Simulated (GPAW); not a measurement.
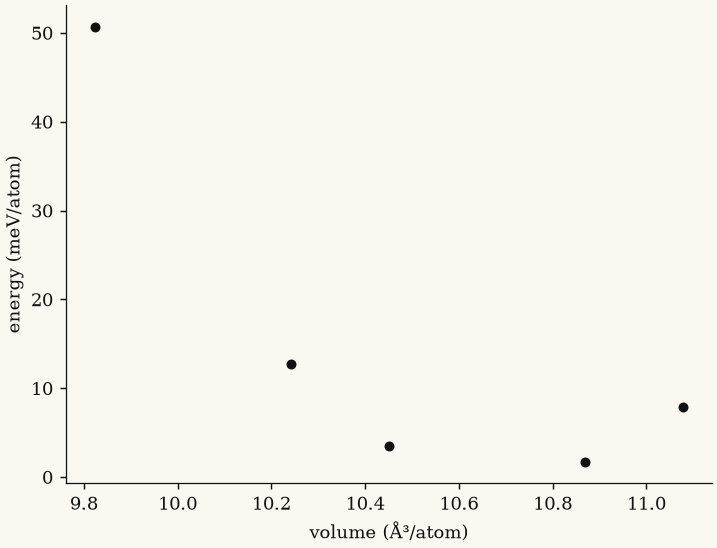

Plotted: energy against volume for AlN, space group P6_3mc (No. 186).

Cell as given: a = 3.113 Å, b = 3.113 Å, c = 4.981 Å, α = 90.00°, β = 90.00°, γ = 120.00°; 4 atoms.

Method: PAW DFT in plane waves, on a grid or in atomic orbitals, no spin polarisation; energies at scaled volumes of the given cell, shape and fractions fixed, counted from the fit's minimum, third-order Birch-Murnaghan fit (GPAW 26.7.0). Level: optB88-vdW.

k mesh 7×7×4; occupations Fermi–Dirac; smearing width 0.05 eV; potentials GPAW PAW data sets (gpaw data 1.2.1); wave cutoff 800 eV; program settings basis pw.

The points at volume 10.03 Å³/atom and 10.66 Å³/atom are left out of the plot. What values does the calculation give there?

```csv
volume (Å³/atom),energy (meV/atom)
10.03,28.06
10.66,0.01
```

Note: shape and atomic fractions are frozen while scaling, which makes layered, chain and framework solids too stiff.

Cost: the optB88-vdW equation of state behind this (4 atoms in its input) needed 2 min on one thread of Arm Neoverse V2. The host was shared with other jobs.
